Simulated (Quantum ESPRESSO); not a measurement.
# CdF₂: density of states, LDA and PBEsol

CdF₂ in the cubic space group Fm3̄m; a = 5.388 Å. The same cell was run in Quantum ESPRESSO with LDA and PBEsol. Each set counts from its own valence-band top. Curves are smoothed (Gaussian, σ = 0.1 eV).

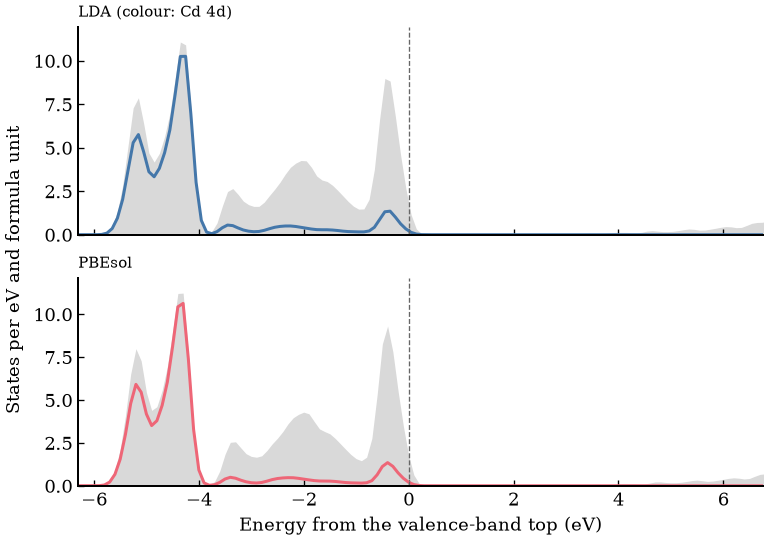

Means are taken over the group of filled bands that holds most of a shell.

| level | gap (eV) | mean energy of filled Cd 4d (eV) | mean energy of filled F 2p (eV) |
| --- | --- | --- | --- |
| LDA | 2.76 | −4.17 | −1.88 |
| PBEsol | 2.90 | −4.22 | −1.85 |

The gap is 0.14 eV wider with PBEsol. The mean energies in the table differ by less than 0.1 eV.

Unless a measurement is named, the values are calculated.

Measured cost of this study's runs, whether or not they are used above (CdF2, 3 atoms, k-mesh 8×8×8, cutoff 544.2 eV), all on 4 MPI ranks of Intel Xeon Platinum 8488C (Sapphire Rapids), shared host:

| program | run | level | wall time |
| --- | --- | --- | --- |
| Quantum ESPRESSO's pw.x | SCF | LDA | 3.4 s |
| Quantum ESPRESSO's projwfc.x | projections | LDA | 1.5 s |
| Quantum ESPRESSO's pw.x | SCF | PBEsol | 3.5 s |
| Quantum ESPRESSO's projwfc.x | projections | PBEsol | 1.5 s |

Each time is that of one step. Some steps read the files of earlier runs, which need not all be listed here.

[This study's Quantum ESPRESSO runs used version 7.5.]
